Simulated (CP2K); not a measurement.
# CH3Br (SMILES CBr) at PBE/TZV2P-MOLOPT-PBE-GTH (core potential)

Aim: the vertical singlet–triplet gap of CH3Br at PBE/TZV2P-MOLOPT-PBE-GTH (core potential), from 2 runs. 

The calculation is run with CP2K 2026.2.

1 further run of the same task is left out (set aside as unsound or not needed).

**Experimental background.**

NIST CCCBDB quotes, for the gas: dipole moment 1.81 D.

The runs below are set against these values where they give the same quantity.

## 1. Starting point

The species is CH3Br (5 atoms), meant as a singlet with charge 0. SMILES: `CBr`. The shape is that of a PBE0-D4/def2-TZVP optimisation.

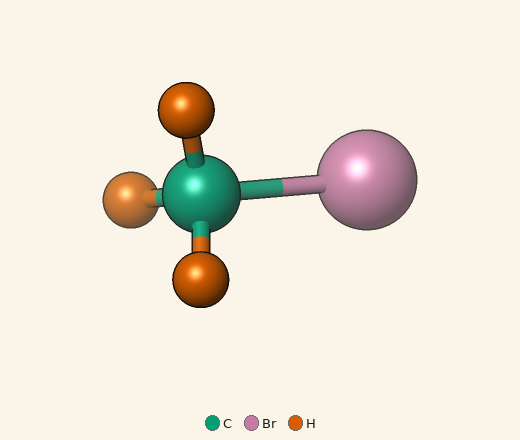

The structure, seen from a chosen angle (carbon teal, bromine pink, hydrogen orange).

## 2. The energy at PBE/TZV2P-MOLOPT-PBE-GTH (core potential)

The input, job.inp:

```
&global
    project job
    run_type ENERGY
    print_level MEDIUM
&end

&force_eval
    method QS
    &dft
        basis_set_file_name BASIS_MOLOPT_UZH
        potential_file_name POTENTIAL_UZH
        charge 0
        multiplicity 1
        &qs
            method GPW
            eps_default 1.0E-10
        &end
        &mgrid
            cutoff 400
            rel_cutoff 50
            ngrids 4
        &end
        &poisson
            periodic NONE
            poisson_solver MULTIPOLE
        &end
        &scf
            scf_guess ATOMIC
            eps_scf 1.0E-06
            max_scf 100
            added_mos 10
            &diagonalization
                algorithm STANDARD
            &end
            &mixing
                method DIRECT_P_MIXING
                alpha 0.4
            &end
        &end
        &xc
            &xc_functional PBE
            &end
        &end
        &print
            &moments
                periodic F
                reference COM
                max_moment 1
            &end
            &mo ON
                energies T
                occupation_numbers T
                ndigits 6
                &each
                    qs_scf 0
                &end
                add_last NUMERIC
            &end
            &hirshfeld OFF
            &end
        &end
    &end
    &subsys
        &cell
            abc [angstrom] 8.9 9.1 8.8
            periodic NONE
        &end
        &coord
            C     -0.106300     0.123600     0.088400
            Br     1.001100    -1.164400    -0.833200
            H      0.516500     0.973700     0.351300
            H     -0.506300    -0.354100     0.978000
            H     -0.905000     0.421200    -0.584500
        &end
        &topology
            &center_coordinates
            &end
        &end
        &kind C
            basis_set TZV2P-MOLOPT-PBE-GTH-q4
            potential GTH-PBE-q4
        &end
        &kind Br
            basis_set TZV2P-MOLOPT-PBE-GTH-q7
            potential GTH-PBE-q7
        &end
        &kind H
            basis_set TZV2P-MOLOPT-PBE-GTH-q1
            potential GTH-PBE-q1
        &end
    &end
&end
```

Started as:

```
OMP_NUM_THREADS=1 cp2k.psmp -i job.inp > job.out 2>&1
```

Output:

```text
CP2K| version string:                                       CP2K version 2026.2
[...]
 GLOBAL| Method name                                                        CP2K
[...]
 GLOBAL| Run type                                                         ENERGY
[...]
 DFT| Spin restricted Kohn-Sham (RKS) calculation                            RKS
 DFT| Multiplicity                                                             1
[...]
 DFT| Charge                                                                   0
[...]
 FUNCTIONAL| PBE:
 QS| Method:                                                                 GPW
[...]
 QS| Density cutoff [a.u.]:                                                200.0
[...]
 QS| Relative density cutoff [a.u.]:                                        25.0
[...]
                             - Atoms:                                          5
[...]
                             - Spherical basis functions:                    100
[...]
 Number of electrons:                                                         14
[...]
     1 P_Mix/Diag. 0.40E+00    0.8     0.67506883       -20.6549738258 -2.07E+01
[...]
    12 DIIS/Diag.  0.10E-05    1.0     0.00000062       -20.8905431391 -9.95E-11
  *** SCF run converged in    12 steps ***
[...]
  Overlap energy of the core charge distribution:               0.00000108418674
  Self energy of the core charge distribution:                -45.17161469137774
  Core Hamiltonian energy:                                     11.84750883369742
  Hartree energy:                                              17.84524102619809
  Exchange-correlation energy:                                 -5.41167939180258
  Total energy:                                               -20.89054313909806
[...]
                     Mulliken Population Analysis
 #  Atom  Element  Kind  Atomic population                           Net charge
       1     C        1          3.895098                              0.104902
       2     Br       2          7.218662                             -0.218662
       3     H        3          0.962201                              0.037799
       4     H        3          0.961950                              0.038050
       5     H        3          0.962089                              0.037911
 # Total charge                             14.000000                  0.000000
[...]
  Dipole moment [Debye]
    X= -0.1050640E+01 Y=  0.1219066E+01 Z=  0.8763524E+00  Total=      1.8324742
 ENERGY| Total FORCE_EVAL ( QS ) energy [hartree]            -20.890543139098064
[...]
```

Run time: 13 s. Hardware: 1 thread of Arm Neoverse V1, shared host; peak memory 0.61 GiB.

## 3. The triplet at the same level

The input, run.inp:

```
&global
   project run
   run_type ENERGY
   print_level MEDIUM
&end global

&force_eval
   method QUICKSTEP
   &dft
      basis_set_file_name BASIS_MOLOPT_UZH
      potential_file_name POTENTIAL_UZH
      multiplicity 3
      uks T
      &qs
         method GPW
         eps_default 1.0E-10
      &end qs
      ! real-space grids
      &mgrid
         cutoff 400
         rel_cutoff 50
         ngrids 4
      &end mgrid
      ! no periodic images
      &poisson
         periodic NONE
         poisson_solver MULTIPOLE
      &end poisson
      &scf
         scf_guess ATOMIC
         eps_scf 1.0E-06
         max_scf 30
         &ot
            minimizer CG
            preconditioner FULL_ALL
         &end ot
         &outer_scf
            eps_scf 1.0E-06
            max_scf 8
         &end outer_scf
      &end scf
      &xc
         &xc_functional PBE
         &end xc_functional
      &end xc
      &print
         &moments
            periodic F
            reference COM
            max_moment 1
         &end moments
         &mo_cubes
            nlumo 1
            nhomo -1
            write_cube F
         &end mo_cubes
         &hirshfeld OFF
         &end hirshfeld
      &end print
   &end dft
   &subsys
      &cell
         abc 8.9 9.1 8.8
         periodic NONE
      &end cell
      &coord
         C     -0.106300     0.123600     0.088400
         Br     1.001100    -1.164400    -0.833200
         H      0.516500     0.973700     0.351300
         H     -0.506300    -0.354100     0.978000
         H     -0.905000     0.421200    -0.584500
      &end coord
      &topology
         &center_coordinates
         &end center_coordinates
      &end topology
      &kind C
         basis_set TZV2P-MOLOPT-PBE-GTH-q4
         potential GTH-PBE-q4
      &end kind
      &kind Br
         basis_set TZV2P-MOLOPT-PBE-GTH-q7
         potential GTH-PBE-q7
      &end kind
      &kind H
         basis_set TZV2P-MOLOPT-PBE-GTH-q1
         potential GTH-PBE-q1
      &end kind
   &end subsys
&end force_eval
```

Started as:

```
OMP_NUM_THREADS=1 cp2k.psmp -i run.inp -o run.out
```

Output, shortened:

```text
CP2K| version string:                                       CP2K version 2026.2
[...]
 GLOBAL| Method name                                                        CP2K
[...]
 GLOBAL| Run type                                                         ENERGY
[...]
 DFT| Spin unrestricted (spin-polarized) Kohn-Sham calculation               UKS
 DFT| Multiplicity                                                             3
[...]
 DFT| Charge                                                                   0
[...]
 FUNCTIONAL| PBE:
 QS| Method:                                                                 GPW
[...]
 QS| Density cutoff [a.u.]:                                                200.0
[...]
 QS| Relative density cutoff [a.u.]:                                        25.0
[...]
                             - Atoms:                                          5
[...]
                             - Spherical basis functions:                    100
[...]
 Number of electrons:                                                          8
[...]
     1 OT CG       0.15E+00    1.4     0.06955573       -19.1803963843 -1.92E+01
[...]
    20 OT CG       0.53E+00    1.5     0.00000093       -20.6875638227 -3.87E-10
  *** SCF run converged in    20 steps ***
[...]
  Overlap energy of the core charge distribution:               0.00000108418674
  Self energy of the core charge distribution:                -45.17161469137774
  Core Hamiltonian energy:                                     12.08209115621074
  Hartree energy:                                              17.82371035256991
  Exchange-correlation energy:                                 -5.42175172425653
  Total energy:                                               -20.68756382266687
[...]
                     Mulliken Population Analysis
 #  Atom  Element  Kind  Atomic population (alpha,beta) Net charge  Spin moment
       1     C        1         2.331192     1.710352    -0.041544     0.620840
       2     Br       2         4.200046     2.835143    -0.035189     1.364903
       3     H        3         0.489095     0.485959     0.024946     0.003136
       4     H        3         0.499983     0.464054     0.035962     0.035929
[...]
  Dipole moment [Debye]
    X= -0.3536724E+00 Y=  0.3887124E+00 Z=  0.3677764E+00  Total=      0.6414367
[...]
 HOMO - LUMO gap [eV] :    0.300294
 ENERGY| Total FORCE_EVAL ( QS ) energy [hartree]            -20.687563822666874
[...]
```

Run time: 2 min. Hardware: 1 thread of Arm Neoverse V1, shared host; peak memory 0.77 GiB.

## 4. Results

At PBE/TZV2P-MOLOPT-PBE-GTH (core potential):

```
                                        quantity         value
                           singlet: total energy  -20.89054 Eh
                          singlet: dipole moment        1.83 D
                            singlet: HOMO energy      -6.58 eV
                            singlet: LUMO energy      -0.93 eV
                          singlet: HOMO–LUMO gap       5.65 eV
                           triplet: total energy  -20.68756 Eh
                          triplet: dipole moment        0.64 D
     triplet: HOMO energy (highest over α and β)      -1.44 eV
                                   triplet: ⟨S²⟩         2.004
vertical energy of the triplet above the singlet      5.523 eV
```

In words: At this shape the triplet lies 5.52 eV (127 kcal/mol) above the singlet. At PBE/TZV2P-MOLOPT-PBE-GTH: The measured dipole moment is 1.81 D (NIST CCCBDB); the computed value is 0.02 D (1.2 %) too high.
